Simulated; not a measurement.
# Ta2SiOF2: from a guess to a relaxed structure, part 4 of 4

Aim: relax a trial structure of Ta2SiOF2 and see where it ends.

DFT PBE, scalar-relativistic, plane waves, PAW.

### Step 7. Final relaxation

The end of the coarse run is made exact in the group found at a tolerance of 0.06 Å and reduced to its primitive cell.

Contents of input.yaml:

```yaml
crystal:
  lattice:
    - [3.6559570261, 0.0, 0.0]
    - [-1.8279785131, 3.1661516598, 0.0]
    - [0.0, 0.0, 6.4825573747]
  atoms:
    - { symbol: Ta, position: [0.6666666667, 0.3333333333, 0.7085983764] }
    - { symbol: Ta, position: [0.3333333333, 0.6666666667, 0.2914016236] }
    - { symbol: Si, position: [0.0, 0.0, 0.0] }
    - { symbol: O, position: [0.0, 0.0, 0.5] }
    - { symbol: F, position: [0.6666666667, 0.3333333333, 0.2848786023] }
    - { symbol: F, position: [0.3333333333, 0.6666666667, 0.7151213977] }
basis:
  ecutwfc: 420
kpoints:
  mp_grid: { grid: [12, 12, 6] }
hamiltonian:
  xc: pbe
scf:
  occupations: { method: gaussian, width: 0.1 }
output:
  forces: true
  stress: true
  eigenvalues: true
  write_density: true
  write_potential: true
  elf: true
  volumetric_format: npy
relax:
  adjacent_minimum: "off"
  f_tol: 0.01
  max_steps: 80
  cell: { stress_tol: 0.05 }
```

Command:

```bash
dft run input.yaml --threads 1 --pin off --max-ram 2560MiB --backend cpu --events-out ev --progress --plain --runs-dir out
```

Output:

```text
Warning: RAYON_NUM_THREADS=1 ignored (pool sized by the plan → 1); use --threads N
Engine: dft, x86_64-unknown-linux-gnu
Pseudopotentials: kind: paw
Pseudopotential: Ta, paw, valence charge 13, recommended cutoff 420 eV (normal), Ta.paw
Pseudopotential: Si, paw, valence charge 4, recommended cutoff 420 eV (normal), Si.paw
Pseudopotential: O, paw, valence charge 6, recommended cutoff 420 eV (normal), O.paw
Pseudopotential: F, paw, valence charge 7, recommended cutoff 420 eV (normal), F.paw
Functional definition: PBE
  parameter kappa = 0.804
  parameter beta = 0.06672455060314922
  exchange = pbe_x(kappa = kappa, mu = beta*pi^2/3)
  correlation = pbe_c(beta = beta)
Crystal: 6 atoms, lattice volume = 75.038 Å³
Basis set: ecut = 420 eV, 1461 PW (Γ), exchange–correlation on 50×50×90 points (8 copies of the dense FFT grid, shifted against one another)
Bands: 31, of which v1, the nominal top of the filled ones, is band 25 counted from 1 (24 counted from 0)
Symmetry: 12 space group operations
Space group: P-3m1 (ITA 164), of the structure as read, at distance tolerance 4.2e-5 Å
k-points: 100 of 864
Non-local potential: Ta, projectors of the file, l = 0: 3, l = 1: 2, l = 2: 2, l = 3: 1
Non-local potential: Si, projectors of the file, l = 0: 2, l = 1: 2, l = 2: 2
Non-local potential: O, projectors of the file, l = 0: 2, l = 1: 2, l = 2: 1
Non-local potential: F, projectors of the file, l = 0: 2, l = 1: 2, l = 2: 1
PAW form: soft (Blöchl's): semilocal exchange-correlation on the pseudo side does not see the compensation charge
PAW one-centre angular grid: Ta, 590 points (default); XC on 64 Gauss nodes
PAW one-centre angular grid: Si, 110 points (default); XC on 64 Gauss nodes
PAW one-centre angular grid: O, 110 points (default); XC on 64 Gauss nodes
PAW one-centre angular grid: F, 110 points (default); XC on 64 Gauss nodes
Initial density: superposition of atomic densities (neutral atoms: chi_scale 0, normalization atom), corrected by the library's trained network
Initial wavefunctions: pseudopotential atomic-orbital guess
Functional: x = pbe(κ = 0.804, μ = 0.2195149727645171), c = pbe(β = 0.06672455060314922)
SCF iter   1: F=—  HF=-22681.509801 eV  |F-HF|=—  |Δ(HF+E_count)|=         —  Δρ=1.02e-2  dr2=9.02e-2  ethr=1.77e-3  ⟨swp⟩=5.2  Hψ=13324  notcnv=0
preconditioner: auto → Kerker (q_TF=auto, 2.550 Å⁻¹)  [metal: Δε(μ)=0.009 eV  Ē_g=8.625 eV  σ=0.100 eV  W_gap=0.05  n_scr=22 (ndim 8)  ℏωp=23.5 eV  f_vac=0.000  D(μ)=4.98/eV (n_scr^D=42)]
SCF iter   2: F=—  HF=-22681.498579 eV  |F-HF|=—  |Δ(HF+E_count)|=   1.12e-2  Δρ=5.44e-3  dr2=3.54e-2  ethr=1.80e-4  ⟨swp⟩=1.0  Hψ=3900  notcnv=0
SCF iter   3: F=—  HF=-22681.492236 eV  |F-HF|=—  |Δ(HF+E_count)|=   6.34e-3  Δρ=1.11e-3  dr2=2.29e-3  ethr=7.08e-5  ⟨swp⟩=2.0  Hψ=3437  notcnv=0
SCF iter   4: F=—  HF=-22681.491833 eV  |F-HF|=—  |Δ(HF+E_count)|=   4.03e-4  Δρ=4.81e-4  dr2=3.69e-4  ethr=4.59e-6  ⟨swp⟩=2.0  Hψ=3853  notcnv=0
SCF iter   5: F=—  HF=-22681.491796 eV  |F-HF|=—  |Δ(HF+E_count)|=   3.67e-5  Δρ=1.28e-4  dr2=1.22e-5  ethr=7.39e-7  ⟨swp⟩=2.0  Hψ=4133  notcnv=0
SCF iter   6: F=—  HF=-22681.492284 eV  |F-HF|=—  |Δ(HF+E_count)|=   4.88e-4  Δρ=6.84e-5  dr2=1.93e-6  ethr=2.43e-8  ⟨swp⟩=2.0  Hψ=5353  notcnv=0
SCF iter   7: F=—  HF=-22681.492284 eV  |F-HF|=—  |Δ(HF+E_count)|=   2.94e-7  Δρ=1.15e-5  dr2=1.51e-7  ethr=3.85e-9  ⟨swp⟩=2.0  Hψ=4583  notcnv=0
SCF iter   8: F=-22681.492284 eV  HF=-22681.492284 eV  |F-HF|=6.55e-11  |Δ(HF+E_count)|=   5.88e-9  Δρ=2.74e-6  dr2=4.89e-9  ethr=2.00e-10  ⟨swp⟩=11.4  Hψ=19992  notcnv=0
SCF 1 converged in 8 iterations: F = -22681.492284 eV  dr2 = 4.89e-9
relax step   1: F+E_penalty+E_count = -22681.49228379 eV  Δ(F+E_penalty+E_count) = +0.000e0 eV  max|allowed force component| = 4.408e-2 eV/Å  Δτ_max = 0.0000 Å  P = -0.096 GPa  Ω = 75.038 Å³  (8 SCF iters, dr2 threshold 1.00e-7 eV, accepted)
Crystal: 6 atoms, lattice volume = 74.759 Å³
Initial density: handed on by an earlier stage of this run
Initial wavefunctions: those handed on with the density
iter 1 solved again at ethr=1.11e-5 eV; its pass at ethr=3.10e-3 eV (dr2=5.55e-3 eV) is discarded
SCF iter   1: F=—  HF=-22681.493473 eV  |F-HF|=—  |Δ(HF+E_count)|=         —  Δρ=1.84e-3  dr2=5.51e-3  ethr=1.11e-5  ⟨swp⟩=2.8  Hψ=14611  notcnv=0
preconditioner: auto → Kerker (q_TF=auto, 2.551 Å⁻¹)  [metal: Δε(μ)=0.003 eV  Ē_g=8.585 eV  σ=0.100 eV  W_gap=0.02  n_scr=22 (ndim 8)  ℏωp=23.5 eV  f_vac=0.000  D(μ)=5.06/eV (n_scr^D=42)]
SCF iter   2: F=—  HF=-22681.492810 eV  |F-HF|=—  |Δ(HF+E_count)|=   6.63e-4  Δρ=9.45e-4  dr2=1.75e-3  ethr=1.10e-5  ⟨swp⟩=2.0  Hψ=3304  notcnv=0
SCF iter   3: F=—  HF=-22681.492503 eV  |F-HF|=—  |Δ(HF+E_count)|=   3.07e-4  Δρ=2.06e-4  dr2=9.58e-5  ethr=3.49e-6  ⟨swp⟩=2.0  Hψ=3559  notcnv=0
SCF iter   4: F=—  HF=-22681.492972 eV  |F-HF|=—  |Δ(HF+E_count)|=   4.69e-4  Δρ=1.06e-4  dr2=1.09e-5  ethr=1.92e-7  ⟨swp⟩=2.0  Hψ=4519  notcnv=0
SCF iter   5: F=—  HF=-22681.492969 eV  |F-HF|=—  |Δ(HF+E_count)|=   2.09e-6  Δρ=3.25e-5  dr2=8.11e-7  ethr=2.18e-8  ⟨swp⟩=2.0  Hψ=4420  notcnv=0
SCF iter   6: F=-22681.492969 eV  HF=-22681.492969 eV  |F-HF|=7.40e-8  |Δ(HF+E_count)|=   4.40e-8  Δρ=8.94e-6  dr2=9.96e-8  ethr=7.23e-10  ⟨swp⟩=9.9  Hψ=21780  notcnv=0
SCF 2 converged in 6 iterations: F = -22681.492969 eV  dr2 = 9.96e-8
relax step   2: F+E_penalty+E_count = -22681.49296935 eV  Δ(F+E_penalty+E_count) = -6.856e-4 eV  max|allowed force component| = 4.199e-2 eV/Å  Δτ_max = 0.0086 Å  P = +0.410 GPa  Ω = 74.759 Å³  energy of the carried Pulay correction = +8.897e-4 eV  (6 SCF iters, dr2 threshold 3.61e-7 eV, rejected (line search))
Crystal: 6 atoms, lattice volume = 74.971 Å³
Basis set: ecut = 420 eV, 1473 PW (Γ), exchange–correlation on 50×50×90 points (8 copies of the dense FFT grid, shifted against one another)
iter 1 solved again at ethr=3.29e-6 eV; its pass at ethr=3.10e-3 eV (dr2=1.65e-3 eV) is discarded
SCF iter   1: F=—  HF=-22681.493044 eV  |F-HF|=—  |Δ(HF+E_count)|=         —  Δρ=1.23e-3  dr2=1.68e-3  ethr=3.29e-6  ⟨swp⟩=2.0  Hψ=14374  notcnv=0
preconditioner: auto → Kerker (q_TF=auto, 2.550 Å⁻¹)  [metal: Δε(μ)=0.001 eV  Ē_g=8.568 eV  σ=0.100 eV  W_gap=0.01  n_scr=22 (ndim 8)  ℏωp=23.5 eV  f_vac=0.000  D(μ)=5.12/eV (n_scr^D=42)]
SCF iter   2: F=—  HF=-22681.492776 eV  |F-HF|=—  |Δ(HF+E_count)|=   2.68e-4  Δρ=6.11e-4  dr2=6.01e-4  ethr=3.29e-6  ⟨swp⟩=1.0  Hψ=3100  notcnv=0
SCF iter   3: F=—  HF=-22681.492625 eV  |F-HF|=—  |Δ(HF+E_count)|=   1.51e-4  Δρ=1.74e-4  dr2=6.40e-5  ethr=1.20e-6  ⟨swp⟩=2.0  Hψ=4504  notcnv=0
SCF iter   4: F=—  HF=-22681.493105 eV  |F-HF|=—  |Δ(HF+E_count)|=   4.80e-4  Δρ=7.18e-5  dr2=5.28e-6  ethr=1.28e-7  ⟨swp⟩=2.0  Hψ=4520  notcnv=0
SCF iter   5: F=—  HF=-22681.493110 eV  |F-HF|=—  |Δ(HF+E_count)|=   5.68e-6  Δρ=1.96e-5  dr2=2.23e-7  ethr=1.06e-8  ⟨swp⟩=2.0  Hψ=4227  notcnv=0
SCF iter   6: F=—  HF=-22681.493111 eV  |F-HF|=—  |Δ(HF+E_count)|=   3.71e-7  Δρ=4.75e-6  dr2=2.72e-8  ethr=4.47e-10  ⟨swp⟩=2.0  Hψ=4520  notcnv=0
SCF iter   7: F=—  HF=-22681.493111 eV  |F-HF|=—  |Δ(HF+E_count)|=   1.35e-9  Δρ=1.46e-6  dr2=2.01e-9  ethr=5.44e-11  ⟨swp⟩=2.0  Hψ=4608  notcnv=0
SCF iter   8: F=—  HF=-22681.493111 eV  |F-HF|=—  |Δ(HF+E_count)|=  4.37e-11  Δρ=5.44e-7  dr2=2.03e-10  ethr=4.01e-12  ⟨swp⟩=2.0  Hψ=4594  notcnv=0
SCF iter   9: F=-22681.493111 eV  HF=-22681.493111 eV  |F-HF|=1.09e-11  |Δ(HF+E_count)|=  2.18e-11  Δρ=1.03e-7  dr2=7.80e-12  ethr=1.00e-12  ⟨swp⟩=6.0  Hψ=14132  notcnv=0
SCF 3 converged in 9 iterations: F = -22681.493111 eV  dr2 = 7.80e-12
relax step   3: F+E_penalty+E_count = -22681.49311072 eV  Δ(F+E_penalty+E_count) = -8.269e-4 eV  max|allowed force component| = 1.569e-2 eV/Å  Δτ_max = 0.0079 Å  P = +0.014 GPa  Ω = 74.971 Å³  energy of the carried Pulay correction = +2.115e-4 eV  (9 SCF iters, accepted)
[... 12 lines left out ...]
relax step   4: F+E_penalty+E_count = -22681.49319726 eV  Δ(F+E_penalty+E_count) = -8.654e-5 eV  max|allowed force component| = 9.673e-3 eV/Å  Δτ_max = 0.0056 Å  P = -0.025 GPa  Ω = 75.002 Å³  energy of the carried Pulay correction = +1.139e-4 eV  (7 SCF iters, dr2 threshold 1.54e-8 eV, accepted)
[... 11 lines left out ...]
relax step   5: F+E_penalty+E_count = -22681.49331316 eV  Δ(F+E_penalty+E_count) = -1.159e-4 eV  max|allowed force component| = 7.102e-3 eV/Å  Δτ_max = 0.0065 Å  P = +0.073 GPa  Ω = 75.008 Å³  energy of the carried Pulay correction = +9.332e-5 eV  (7 SCF iters, dr2 threshold 2.87e-8 eV, accepted)
[... 11 lines left out ...]
relax step   6: F+E_penalty+E_count = -22681.49320826 eV  Δ(F+E_penalty+E_count) = +1.049e-4 eV  max|allowed force component| = 6.096e-4 eV/Å  Δτ_max = 0.0013 Å  P = -0.006 GPa  Ω = 75.048 Å³  energy of the carried Pulay correction = -3.281e-5 eV  (6 SCF iters, dr2 threshold 1.60e-8 eV, accepted)
Initial wavefunctions: pseudopotential atomic-orbital guess (no wavefunctions were taken with the density)
iter 1 solved again at ethr=2.39e-8 eV; its pass at ethr=3.10e-3 eV (dr2=1.19e-5 eV) is discarded
SCF iter   1: F=—  HF=-22681.492730 eV  |F-HF|=—  |Δ(HF+E_count)|=         —  Δρ=1.70e-5  dr2=9.25e-8  ethr=2.39e-8  ⟨swp⟩=3.3  Hψ=22669  notcnv=0
preconditioner: auto → Kerker (q_TF=auto, 2.550 Å⁻¹)  [metal: Δε(μ)=0.005 eV  Ē_g=8.547 eV  σ=0.100 eV  W_gap=0.03  n_scr=22 (ndim 8)  ℏωp=23.5 eV  f_vac=0.000  D(μ)=5.12/eV (n_scr^D=42)]
SCF iter   2: F=—  HF=-22681.493264 eV  |F-HF|=—  |Δ(HF+E_count)|=   5.34e-4  Δρ=1.12e-5  dr2=4.13e-8  ethr=1.85e-10  ⟨swp⟩=3.3  Hψ=7517  notcnv=0
SCF iter   3: F=—  HF=-22681.493264 eV  |F-HF|=—  |Δ(HF+E_count)|=   2.76e-9  Δρ=6.53e-6  dr2=1.28e-8  ethr=8.26e-11  ⟨swp⟩=1.8  Hψ=3273  notcnv=0
SCF iter   4: F=—  HF=-22681.493264 eV  |F-HF|=—  |Δ(HF+E_count)|=   1.07e-9  Δρ=2.14e-6  dr2=1.32e-9  ethr=2.57e-11  ⟨swp⟩=2.0  Hψ=3765  notcnv=0
iter 5 did not close the SCF: its close was put off for the readings that it lacked (scf_convergence_deferred on its scf_iter line)
SCF iter   5: F=-22681.493264 eV  HF=-22681.493264 eV  |F-HF|=7.28e-12  |Δ(HF+E_count)|=  5.31e-10  Δρ=3.67e-7  dr2=5.53e-11  ethr=2.65e-12  ⟨swp⟩=2.1  Hψ=4314  notcnv=0
SCF iter   6: F=-22681.493264 eV  HF=-22681.493264 eV  |F-HF|=7.28e-12  |Δ(HF+E_count)|=  1.46e-11  Δρ=9.17e-8  dr2=4.76e-12  ethr=1.00e-12  ⟨swp⟩=4.9  Hψ=13683  notcnv=0
SCF 7 converged in 6 iterations: F = -22681.493264 eV  dr2 = 4.76e-12
relax step   7: F+E_penalty+E_count = -22681.49326379 eV  Δ(F+E_penalty+E_count) = -5.554e-5 eV  max|allowed force component| = 6.281e-4 eV/Å  Δτ_max = 0.0000 Å  P = -0.005 GPa  Ω = 75.048 Å³  stress off target by 3.81e-2 GPa  SCF on the basis re-selected at this cell (its energy is not comparable with the rows above)  (6 SCF iters)
basis re-selected at this cell: Δ(F+E_penalty+E_count) = -5.554e-5 eV, ΔP = +0.001 GPa vs the last step (what re-selecting the basis moved, of the pressure what is left beyond the Pulay correction that the steps carried, after the strain that the cell walked since its last selection, with what the two solves' SCF thresholds leave and, on support functions, any second-order correction that the steps lacked; it is no measure of the basis error at this ecutwfc). This SCF's stress stands 3.81e-2 GPa from its target on what of the cell is left free (relax.cell.stress_tol is 5.00e-2 GPa) and its largest allowed force component is 6.28e-4 eV/Å (relax.f_tol is 1.00e-2 eV/Å): within both
SCF converged after 6 iterations
Free energy (F): -22681.493264 eV
Harris-Foulkes:  -22681.493264 eV  (|F-HF|=7.28e-12)
Internal energy: -22681.467640 eV  (E = F + TS)
E sigma→0 (E₀):  -22681.480452 eV
Entropy (-TS):   -0.025624 eV (-4.271 meV/atom)
Fermi energy:    14.816583 eV
--- Per-component energies (eV) ---
  E_band       = -310.773528
  E_kinetic    = 1358.890563
  E_local      = -3135.699295  (includes V_loc(G=0)·N_el)
  E_nonlocal   = 247.835671
  E_hartree    = 1181.272501
  E_xc         = -722.921916
  E_vxc        = -750.465392  (∫ρ·V_xc dr)
  E_paw        = -17863.479476  (= ΣΔE_a)
  E_vpaw       = -393.886842  (= ΣTr[D̂ρ^β])
  E_aug_tail   = 0.006824  (compensation charges beyond the density's cutoff)
  E_ewald      = -3747.372513
  E_smearing   = -0.025624  (= −TS)
  E_closure    = 0.000000  (closes the sum)
  Σ components = -22681.493264   (vs F -22681.493264, Δ=0.00e0)
--- Forces (eV/Å), atoms counted from 1 ---
  atom   1  Ta    -0.00000000     0.00000000    -0.00040231
  atom   2  Ta     0.00000000     0.00000000     0.00040231
  atom   3  Si    -0.00000000     0.00000000     0.00000000
  atom   4  O      0.00000000     0.00000000     0.00000000
  atom   5  F     -0.00000000    -0.00000000     0.00062813
  atom   6  F      0.00000000     0.00000000    -0.00062813
  max |Σ_I F_I| component: 6.94e-18 eV/Å
--- Stress (GPa, compression-positive) ---
       -0.026059       0.000000       0.000000
        0.000000      -0.026059      -0.000000
        0.000000      -0.000000       0.038106
  P = ⅓ Tr σ = -0.0047 GPa (-0.047 kbar)
--- Band table (eV; the first three rows and the last of 100) ---
  k-point 0: bands = ["-55.2605", "-55.2548", "-21.8606", "-21.8606", "-21.8402", "-21.8402", "-21.4641", "-21.3343", "-13.2728", "-13.1913", "-4.8817", "4.1046", "4.1046", "4.2677", "4.2677", "4.7438", "5.9659", "7.2793", "8.4085", "9.6849", "9.6849", "13.7546", "13.7984", "13.7990", "13.7990", "14.6712", "14.6712", "15.8809", "16.8534", "16.8534", "16.9287"]
  k-point 1: bands = ["-55.2605", "-55.2548", "-21.8604", "-21.8604", "-21.8404", "-21.8404", "-21.4616", "-21.3369", "-13.2706", "-13.1929", "-4.8818", "4.1059", "4.1059", "4.2652", "4.2652", "4.7125", "5.9165", "7.2476", "8.6774", "9.6866", "9.6866", "13.2479", "13.7995", "13.7995", "13.9258", "14.7625", "14.7625", "15.7014", "16.7518", "16.7518", "17.5332"]
  k-point 2: bands = ["-55.2604", "-55.2549", "-21.8600", "-21.8600", "-21.8408", "-21.8408", "-21.4563", "-21.3426", "-13.2659", "-13.1963", "-4.8819", "4.1082", "4.1082", "4.2600", "4.2600", "4.6496", "5.8361", "7.2053", "9.2742", "9.6899", "9.6899", "12.3712", "13.8004", "13.8004", "14.1046", "14.9957", "14.9957", "15.5073", "16.4429", "16.4429", "17.5853"]
  k-point 99: bands = ["-55.2526", "-55.2526", "-22.1009", "-22.1009", "-21.9652", "-21.9219", "-21.3744", "-21.3744", "-12.7345", "-12.7345", "-4.8872", "4.0725", "4.0725", "4.8449", "5.2444", "5.2444", "5.3269", "7.8192", "9.1890", "9.5410", "9.5410", "11.1338", "12.3550", "12.3550", "14.8123", "15.5629", "15.5629", "15.8570", "15.8570", "16.3588", "17.4036"]
--- Relaxed structure (6 steps of the walk, 5 accepted, 1 SCFs on fresh bases) ---
  F+E_penalty+E_count = -22681.49326379 eV   max|allowed force component| = 6.281e-4 eV/Å   (the final SCF, on the basis selected at the relaxed cell)
  cell:  # Å, volume = 75.0479 Å³
    - [3.6561747857197155, 2.8869221192408643e-11, 6.677417085844577e-34]
    - [-1.8280873928848593, 3.1663402450949656, 5.165000090155295e-35]
    - [1.1840056943824171e-33, 7.89337129588278e-34, 6.482674165497321]
  atoms:
    - { symbol: Ta, position: [0.6666666666666667, 0.33333333333333337, 0.7118293320173484] }
    - { symbol: Ta, position: [0.33333333333333326, 0.6666666666666666, 0.28817066798265156] }
    - { symbol: Si, position: [-6.466611626942227e-35, 2.1754720538547843e-35, 1.0295115178936058e-84] }
    - { symbol: O, position: [-5.601053348097288e-35, 2.8091046908748025e-35, 0.5] }
    - { symbol: F, position: [0.6666666666666667, 0.33333333333333337, 0.28625351873917587] }
    - { symbol: F, position: [0.33333333333333326, 0.6666666666666666, 0.7137464812608243] }
```

Wall time 3 min (1 thread of AMD EPYC (Zen 3), shared host); peak memory 0.52 GiB.

Relaxation path:

```csv
step,energy from step 1 (eV/cell),largest force component (eV/Å),pressure (GPa),volume (Å³)
1,0.0000,0.0441,-0.10,75.04
2,-0.0007,0.0420,0.41,74.76
3,-0.0008,0.0157,0.01,74.97
4,-0.0009,0.0097,-0.03,75.00
5,-0.0010,0.0071,0.07,75.01
6,-0.0009,0.0006,-0.01,75.05
7,-0.0010,0.0006,0.00,75.05
```

Step 1 is the start. Step 7 repeats the geometry before it on a plane-wave basis chosen anew for that cell, so its energy need not be comparable with the rows above. Step 2 was tried and not accepted.

|  | before | after | change |
| --- | --- | --- | --- |
| a (Å) | 3.656 | 3.656 | 0.0 % |
| b (Å) | 3.656 | 3.656 | 0.0 % |
| c (Å) | 6.483 | 6.483 | 0.0 % |
| volume (Å³/atom) | 12.51 | 12.51 | 0.0 % |
| shortest distance (Å) | 2.111 | 2.111 | 0.0 % |
| space group (0.01 Å) | P-3m1 | P-3m1 | same |

Forces and stress were held to the start's 12 operations: a distortion of lower symmetry was not tested.

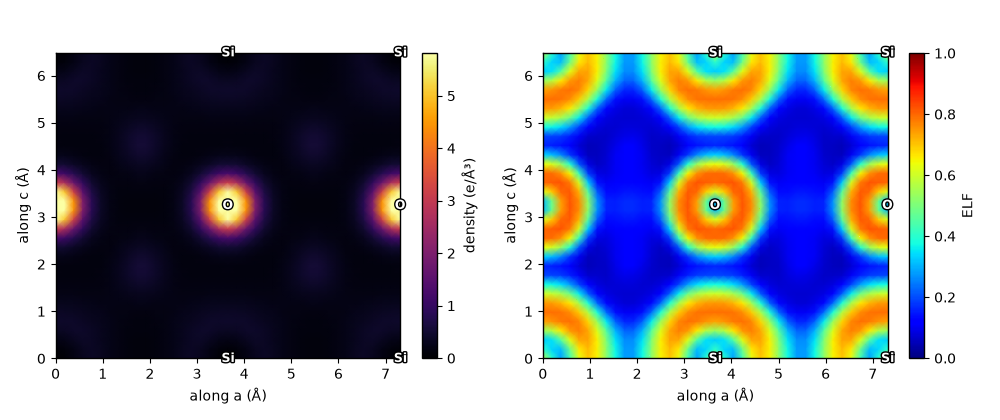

Density (left) and ELF (right) in a lattice plane of the grid's cell (edges 3.66 and 6.48 Å, at 0.000 of the third edge), which holds Si and O. Only atoms in the plane are labelled; the density scale stops at 5.81 e/Å³. Both are smooth fields of the valence electrons: close to the nuclei they are not physical.

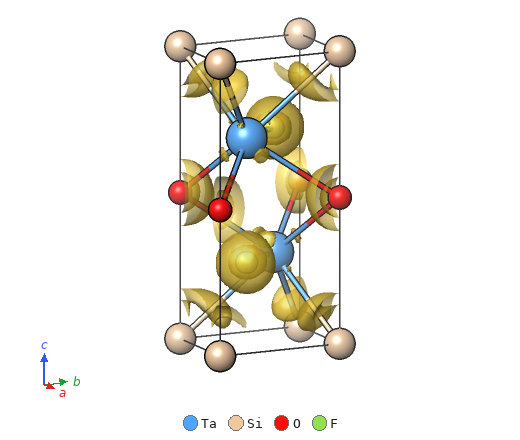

Surface of ELF = 0.77, drawn in one cell.

The highest ELF values outside the cores: 0.84 on the Si–Ta line, 1.0 Å from Si; 0.83 in the shell around O, 0.6 Å from O; 0.82 in the shell around F, 0.6 Å from F.

### Step 8. Outcome

This closing draws on all 4 parts. Changes of volume or cell count from the first structure of part 1.

| quantity | value |
| --- | --- |
| symmetry at the end (tolerance 0.05 Å) | space group P-3m1 (No. 164) |
| conventional cell | a = 3.656 Å, b = 3.656 Å, c = 6.483 Å, α = 90.00°, β = 90.00°, γ = 120.00° |
| volume | 12.51 Å³/atom |
| energy over the elements (uncorrected; H, N, O, F and Cl as molecules) | -0.84 eV/atom |
| gap on the mesh | none (metal) |

The space group P-3m1 (No. 164) is kept, and the volume per atom shrinks by 6.9 % from the first guess. It lies below the elements, which doesn't yet make it stable: competing phases were not computed in this session. No finished test with a distortion of lower symmetry is shown, so the end may be a saddle point. The runs treat Ta without spin-orbit coupling. Other magnetic orders were not searched.
